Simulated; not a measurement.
# H_i (bond centre, by O) (+1) in a 64-atom cell of VO2F (Cc), part 2 of 2

Aim: the structure, spin and electronic states of H_i (bond centre, by O) in VO2F (Cc) with charge +1. The model is a cell of 64 host atoms with 1 H put in.

Plane-wave PAW DFT, PBEsol and r2SCAN; relaxation and single points of a defect supercell at fixed charge in a uniform background.

So far: The starting structure; Geometry, PBEsol.

## (2) Geometry, PBEsol (continued)

Level of this step: plane-wave PAW DFT, PBEsol; relaxation of all atoms of a defect supercell at fixed charge in a uniform background.

The steps of the relaxation (22 of 35):

```csv
step,energy less that of the first step (eV),largest force component (eV/Å)
1,0.0000,43.7228
3,-12.3271,9.1982
4,-14.2343,4.9069
6,-15.7248,1.2684
7,-15.9535,1.1459
9,-16.2118,0.2082
11,-16.2628,0.6382
12,-16.2845,0.6750
14,-16.3709,0.4041
16,-16.4172,0.9345
17,-16.4493,0.8301
19,-16.5125,0.7744
20,-16.5314,0.1333
22,-16.5357,0.4829
24,-16.5443,0.0773
25,-16.5291,0.3041
27,-16.5489,0.0358
29,-16.5514,0.0438
30,-16.5458,0.2572
32,-16.5522,0.0295
33,-16.5524,0.0370
35,-16.5526,0.0146
```

Relaxation steps 21, 23, 25, 30 were tried and not accepted.

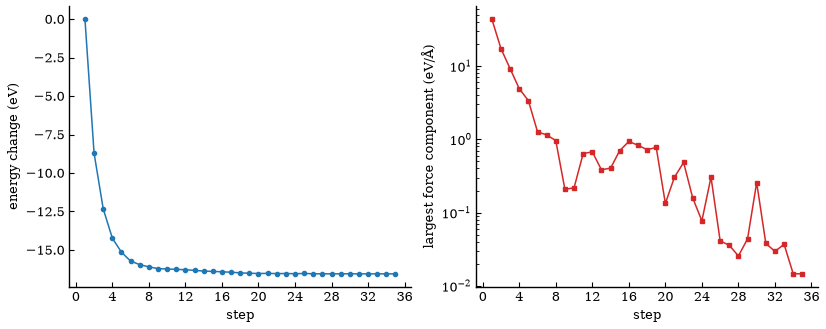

Energy and largest force along the relaxation.

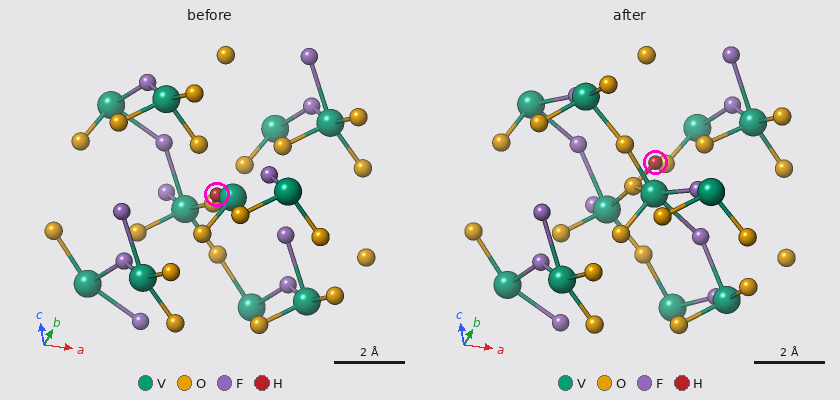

Before and after: the atoms that start within 5 Å of the centre. H65, which moves most, is ringed if it is among them. Bonds to atoms that aren't drawn are left out.

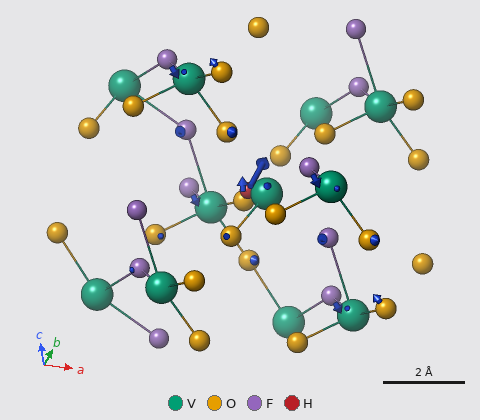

Displacements in the relaxation from the typed sites near the centre, scaled, the mean shift taken out; the longest in the cell stands for 1.63 Å. Bonds to atoms that aren't drawn are left out.

The atoms that moved most (Å, from the sites as typed, ahead of the random displacement, the mean shift of all atoms taken out):

```csv
atom,dx,dy,dz,length
H65,1.388,0.760,0.386,1.628
F47,0.144,-0.333,-0.334,0.493
O30,0.062,0.284,0.398,0.493
F31,0.133,-0.345,-0.279,0.463
F32,0.160,0.300,-0.283,0.442
F40,0.143,0.276,-0.286,0.423
F23,0.109,-0.295,-0.273,0.417
F48,0.144,0.289,-0.256,0.412
```

The largest force component ends at 0.0146 eV/Å, within the tolerance of 0.02 eV/Å. The energy fell by 16.55 eV, counted from the randomly displaced start.

Neighbours of H65 at the end:

```csv
atom,distance (Å)
O30,0.996
O59,1.907
O61,1.953
V42,2.308
V17,2.335
F32,2.616
F48,2.840
O44,2.841
```

## (3) Levels and charges at this geometry

Defect states can disperse in a cell of this size, so the energy is taken again at a 2×2×2 shifted mesh, on the relaxed structure. This run also reports how far each state near the gap is spread.

The sampling is now a 2×2×2 shifted mesh.

Contents of qp1.point/input.yaml:

```yaml
crystal:
  checkpoint: "../qp1.relax.run"
  host: checkpoint
total_charge: 1
basis:
  ecutwfc: 420
  xc_grid: 2
hamiltonian:
  xc: pbesol
kpoints:
  mp_grid: { grid: [2, 2, 2], shift: [0.5, 0.5, 0.5] }
scf:
  occupations: { method: fermi_dirac, width: 0.01 }
  max_iter: 100
output:
  forces: true
  eigenvalues: true
  charged_corrections:
    epsilon: [[5.36, 0.0, -1.05], [0.0, 4.78, 0.0], [-1.05, 0.0, 5.39]]
    static_epsilon: [[25.77, 0.0, -18.98], [0.0, 17.42, 0.0], [-18.98, 0.0, 27.15]]
    defect_position: [0.546725, 0.450603, 0.603337]
  eigenstates: { localisation: true }
  populations: true
  band_densities: [{ bands: [v1, v1] }, { bands: [c1, c1] }]
  write_density: true
  write_potential: true
  volumetric_format: npy
  elf: true
checkpoint:
  read: "../qp1.relax.run"
  write: "../qp1.point.run"
  compress: false
  write_wavefunctions: false
  write_every: 100000
```

The run is started by

```bash
> dft run input.yaml --threads 4 --pin off --max-ram 7536MiB --backend cpu --events-out ev --progress --plain --runs-dir out
```

Numbers of over 12 decimals in the logs are rounded to 6 here.

Log:

```text
[...]
crystal.checkpoint: the structure is that of <dir>, a `relax` run, at its step 35: its result, under pbesol at a charge of 1 e; 65 atoms read, 0 with a starting moment; crystal.structure_sha256 for this input is
[...]
Crystal: 65 atoms, lattice volume = 803.695 Å³
Basis set: ecut = 420 eV, 15709 PW (Γ), exchange–correlation on 144×144×144 points (8 copies of the dense FFT grid, shifted against one another)
Bands: 321, of which v1, the nominal top of the filled ones, is band 256 counted from 1 (255 counted from 0)
Symmetry: 1 space group operations
[...]
k-points: 4 of 8 (time reversal used)
[...]
SCF iter  11: F=-76971.910270 eV  HF=-76971.910270 eV  |F-HF|=3.09e-9  |Δ(HF+E_count)|=   6.11e-9  Δρ=9.64e-7  dr2=1.11e-8  ethr=1.95e-11  ⟨swp⟩=6.8  Hψ=7043  notcnv=0
SCF 1 converged in 11 iterations: F = -76971.910270 eV  dr2 = 1.11e-8
[...]
SCF converged after 11 iterations
Free energy (F): -76971.910270 eV
[...]
Internal energy: -76971.910270 eV  (E = F + TS)
E sigma→0 (E₀):  -76971.910270 eV
Fermi energy:    4.370553 eV
[...]
--- Forces (eV/Å), atoms counted from 1 ---
  atom   1  V     -0.10167242     0.00842162     0.02424504
  atom   2  V     -0.10090133     0.00397081     0.02505752
  [... 14 atoms left out ...]
  atom  17  V     -0.07945931     0.04079150     0.01776319
  [... 1 atom left out ...]
  atom  19  O      0.04079287    -0.00315088    -0.00233280
  [... 10 atoms left out ...]
  atom  30  O      0.04040789     0.01211248    -0.00079148
  [... 11 atoms left out ...]
  atom  42  V     -0.06457106    -0.00238362     0.01200189
  [... 1 atom left out ...]
  atom  44  O      0.03392092    -0.01237744    -0.00233822
  atom  45  O      0.03228638    -0.01353612    -0.00040457
  [... 1 atom left out ...]
  atom  47  F     -0.00811242     0.00019468    -0.00007602
  atom  48  F      0.00498945    -0.00504554    -0.00298727
  [... 10 atoms left out ...]
  atom  59  O      0.01142647    -0.01476144     0.00074837
  [... 5 atoms left out ...]
  atom  65  H     -0.00417003     0.00471573    -0.00895021
  max |Σ_I F_I| component: 6.61e-5 eV/Å
[...]
F Makov-Payne    = n/a  (the rows are of the electrons' constant alone; dft place-levels tells what screens the charge)
[...]
--- Band table (eV) ---
[...]
[... further k-points left out ...]
--- Löwdin populations: 65 sites ---
  site symbol       q [e]
     0      V     11.5796
     1      V     11.5744
  [... 14 atoms left out ...]
    16      V     11.5636
  [... 1 atom left out ...]
    18      O      6.3661
  [... 10 atoms left out ...]
    29      O      6.5751
  [... 11 atoms left out ...]
    41      V     11.5496
  [... 1 atom left out ...]
    43      O      6.4606
    44      O      6.3402
  [... 1 atom left out ...]
    46      F      7.4197
    47      F      7.4645
  [... 10 atoms left out ...]
    58      O      6.4544
  [... 5 atoms left out ...]
    64      H      0.5969
  spilling = 0.003082 (of n_electrons = 512.000000)
--- Band densities, each state counted as filled ---
  window                                       electrons  max residual (eV)  cut levels
  bands: [v1, v1]                               2.000000             3.5e-9           0
  bands: [c1, c1]                               2.000000             2.1e-5           0
```

It took 69 s on 4 threads of Intel Xeon Platinum 8223CL at 3.00GHz (Skylake/Cascade Lake), shared host; peak memory 4.7 GiB; 4.3 min of CPU time.

Under PBEsol at a 2×2×2 shifted mesh the largest force component on this structure is 0.12 eV/Å, so it isn't at rest in these settings.

States next to the filling edge at the first k-point, on the run's own zero (eigenstates.tsv). The participation number counts the atoms that a state is spread over, of 65; bands count from 0.

```csv
spin,band,energy (eV),occupation,participation,largest share on,share
both,250,3.349,2.00,25.9,O12,0.10
both,251,3.379,2.00,27.8,O12,0.07
both,252,3.388,2.00,26.3,O4,0.08
both,253,3.401,2.00,27.9,O6,0.07
both,254,3.477,2.00,25.3,O62,0.07
both,255,3.534,2.00,29.1,O60,0.06
both,256,5.037,0.00,10.1,V25,0.20
both,257,5.580,0.00,10.5,V33,0.19
both,258,5.606,0.00,14.5,V2,0.10
both,259,5.692,0.00,14.2,V58,0.10
both,260,5.952,0.00,9.6,V17,0.20
```

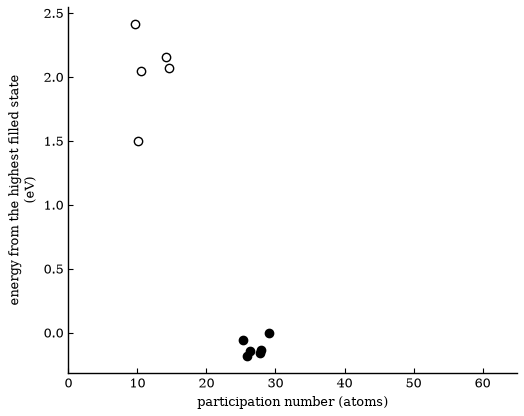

States next to the filling edge at the first k-point: energy against spread. Filled marks are occupied, open marks empty.

Under PBEsol at the first k-point of a 2×2×2 shifted mesh, the highest filled state is spread over 29 of 65 atoms, and the lowest empty one, 1.50 eV above it, is spread over 10 of 65 atoms.

Valence electrons by atom (Löwdin), nearest atoms first, with the excess over far atoms of the same element, which can also hold differences between inequivalent host sites (the log counts sites from 0):

```csv
atom,distance from the centre (Å),electrons,excess
O30,0.94,6.575,0.152
V42,1.00,11.550,-0.025
H65,1.63,0.597,-
O45,1.86,6.340,-0.082
O44,2.05,6.461,0.038
F48,2.19,7.465,0.014
O59,2.41,6.454,0.032
V17,2.72,11.564,-0.011
```

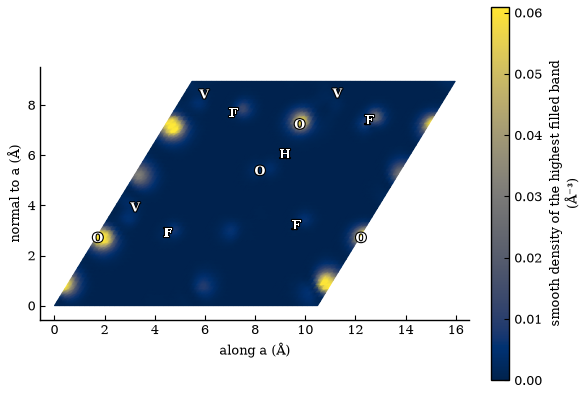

Smooth density of the highest filled band in the ab plane at fractional z = 0.603, through the centre, with atoms of V and O and F and H within 0.45 Å of it.

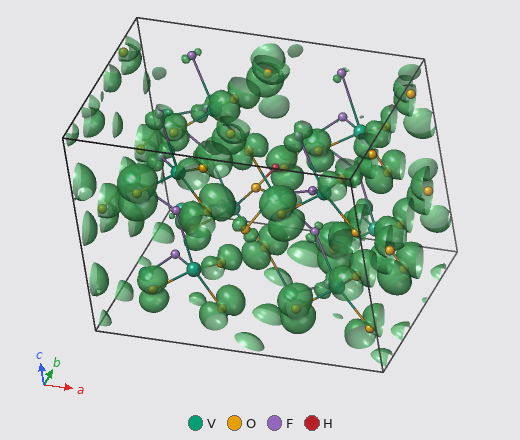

Surface of smooth density of the highest filled band = 0.0095 Å⁻³, which holds about 70 % of the integral of its size. Bonds to atoms that aren't drawn are left out.

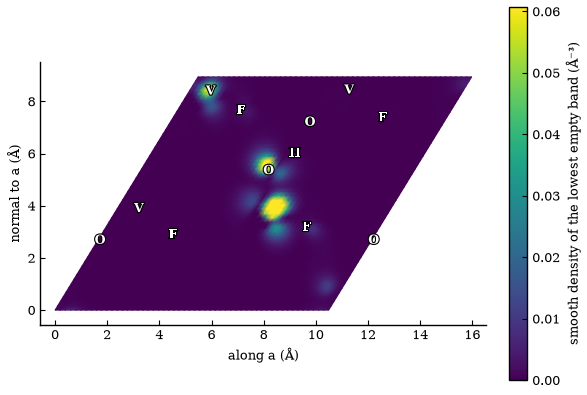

Smooth density of the lowest empty band in the ab plane at fractional z = 0.603, through the centre, with atoms of V and O and F and H within 0.45 Å of it.

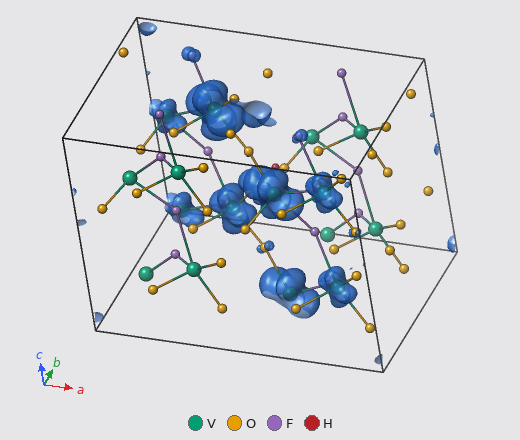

Surface of smooth density of the lowest empty band = 0.029 Å⁻³, which holds about 70 % of the integral of its size. Bonds to atoms that aren't drawn are left out.

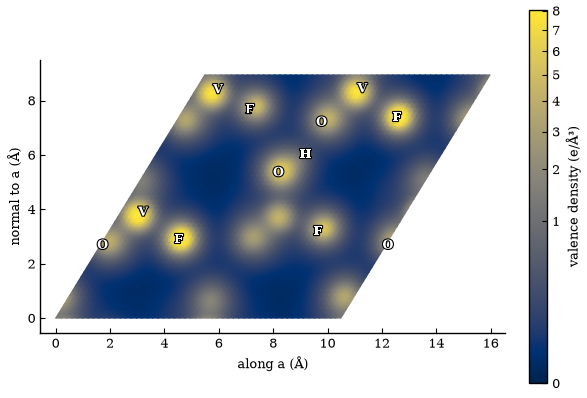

Valence density in the ab plane at fractional z = 0.603, through the centre, with atoms of V and O and F and H within 0.45 Å of it. It is the smooth field of the valence electrons, not physical close to the nuclei. The colour scale is stretched toward low values.

## (4) Single point, r2SCAN

r2SCAN on the same structure is run to see how far the result rests on the functional, though not on the errors that semilocal functionals share; the sampling changes too, to one point at (¼, ¼, ¼), so differences hold both changes. This run also reports how far each state near the gap is spread.

The sampling is now one point at (¼, ¼, ¼).

qp1.r2scan/input.yaml, as its differences from qp1.point/input.yaml of step 3:

```diff
@@ -5,8 +5,8 @@
 basis:
-  ecutwfc: 420
+  ecutwfc: 500
   xc_grid: 2
 hamiltonian:
-  xc: pbesol
+  xc: r2scan
 kpoints:
-  mp_grid: { grid: [2, 2, 2], shift: [0.5, 0.5, 0.5] }
+  mp_grid: { grid: [1, 1, 1], shift: [0.25, 0.25, 0.25] }
 scf:
@@ -29,4 +29,3 @@
 checkpoint:
-  read: "../qp1.relax.run"
-  write: "../qp1.point.run"
+  write: "../qp1.r2scan.run"
   compress: false
```

Log:

```text
[...]
Crystal: 65 atoms, lattice volume = 803.695 Å³
Basis set: ecut = 500 eV, 20399 PW (Γ), exchange–correlation on 160×160×160 points (8 copies of the dense FFT grid, shifted against one another)
Bands: 321, of which v1, the nominal top of the filled ones, is band 256 counted from 1 (255 counted from 0)
Symmetry: 1 space group operations
[...]
k-points: 1
[...]
SCF iter   1: F=—  HF=-77884.880143 eV  |F-HF|=—  |Δ(HF+E_count)|=         —  Δρ=2.95e-2  dr2=7.76e0  dr2_τ=4.02e0  ethr=1.77e-3  ⟨swp⟩=5.0  Hψ=1076  notcnv=0  defer=34
[...]
SCF iter  16: F=-77884.789981 eV  HF=-77884.789981 eV  |F-HF|=3.59e-9  |Δ(HF+E_count)|=   1.17e-8  Δρ=1.43e-6  dr2=1.69e-8  dr2_τ=1.92e-9  ethr=1.95e-11  ⟨swp⟩=7.0  Hψ=1532  notcnv=0
SCF 1 converged in 16 iterations: F = -77884.789981 eV  dr2 = 1.69e-8
[...]
SCF converged after 16 iterations
Free energy (F): -77884.789981 eV
[...]
[... 5 atoms left out ...]
  atom  65  H     -0.51650943    -0.01938688    -0.38026634
  max |Σ_I F_I| component: 8.06e-3 eV/Å
[...]
--- Band table (eV) ---
[...]
--- Löwdin populations: 65 sites ---
  site symbol       q [e]
     0      V     11.4671
     1      V     11.4612
  [... 14 atoms left out ...]
    16      V     11.4506
  [... 1 atom left out ...]
    18      O      6.4033
  [... 10 atoms left out ...]
    29      O      6.6138
  [... 11 atoms left out ...]
    41      V     11.4344
  [... 1 atom left out ...]
    43      O      6.5055
    44      O      6.3760
  [... 1 atom left out ...]
    46      F      7.4545
    47      F      7.5001
  [... 10 atoms left out ...]
    58      O      6.4936
  [... 5 atoms left out ...]
    64      H      0.5889
  spilling = 0.003030 (of n_electrons = 512.000000)
--- Band densities, each state counted as filled ---
  window                                       electrons  max residual (eV)  cut levels
  bands: [v1, v1]                               2.000000             2.2e-9           0
  bands: [c1, c1]                               2.000000             5.7e-6           0
[key lines of the parts left out:]
Fermi energy:    4.073774 eV
```

The job ended after 37 s (4 threads; peak memory 2.2 GiB).

Under r2SCAN at one point at (¼, ¼, ¼) the largest force component on this structure is 0.52 eV/Å, so it isn't at rest in these settings.

Under r2SCAN at one point at (¼, ¼, ¼), the highest filled state is spread over 28 of 65 atoms, and the lowest empty one, 1.77 eV above it, is spread over 9 of 65 atoms.

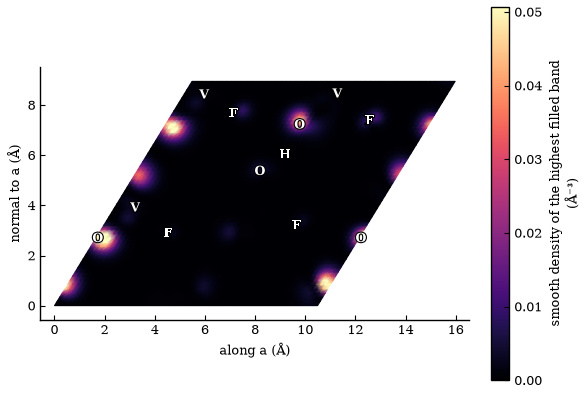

Smooth density of the highest filled band in the ab plane at fractional z = 0.603, through the centre, with atoms of V and O and F and H within 0.45 Å of it.

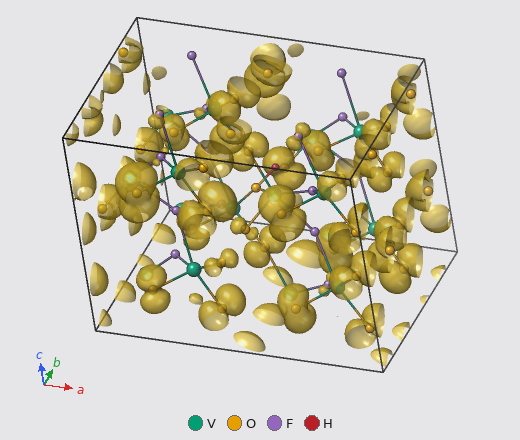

Surface of smooth density of the highest filled band = 0.0095 Å⁻³, which holds about 70 % of the integral of its size. Bonds to atoms that aren't drawn are left out.

## (5) Results

```json
{
 "charge": "+1",
 "total moment": "none, the run has no spin polarisation",
 "energy gained in the first finished relaxation of this state as set up": "16.55 eV, from the start as set up",
 "largest displacement from the places given at the start (PBEsol)": "1.63 Å",
 "neighbours of H65 (PBEsol)": "O 1.00, O 1.91, O 1.95, V 2.31, V 2.33, F 2.62 Å",
 "highest filled state at the first k-point (PBEsol, 2×2×2 shifted mesh)": "spread over 29 of 65 atoms",
 "lowest empty state at the first k-point (PBEsol, 2×2×2 shifted mesh)": "1.50 eV above it, spread over 10 of 65 atoms",
 "highest filled state at the first k-point (r2SCAN, one point at (¼, ¼, ¼))": "spread over 28 of 65 atoms",
 "lowest empty state at the first k-point (r2SCAN, one point at (¼, ¼, ¼))": "1.77 eV above it, spread over 9 of 65 atoms"
}
```

**Reading.** At charge +1 the cell relaxes by 16.55 eV from its start (a figure that depends in part on that start) in its first finished relaxation; after the last one (PBEsol) atoms stand up to 1.63 Å from the places given at the start; at the first k-point (PBEsol, 2×2×2 shifted mesh) the highest filled state is spread over 29 of 65 atoms and the lowest empty one lies 1.50 eV above it. The energy fell by 16.553 eV from the randomly displaced start; against the sites as typed, H65 ends farthest off, by 1.63 Å, once the mean shift is taken out. H65 ends 1.63 Å from where it was put, so the defect's name tells the start alone. Under PBEsol at a 2×2×2 shifted mesh the largest force component on this structure is 0.12 eV/Å, so it isn't at rest in these settings. Limits (PBEsol results): PBEsol makes the gap too small and tends to spread out bound carriers; force components of up to 0.12 eV/Å remain in a run at the final settings.

[Logs are printed without paths, hosts, clocks, repeated set-up lines and the standing remarks that a program may print on its own settings, such as how far it seeks lower states.]

[Hosts, paths, dates, database ids (printed as entryN), source tags and the programs' standing remarks are cut or masked in the printed files.]

[A defect's name tells the site on which it was built; relaxed atoms can leave that site.]

[For some hosts the program warned that the k-mesh of the response run may be too coarse for force constants and the static dielectric constant; such warnings are not shown here.]
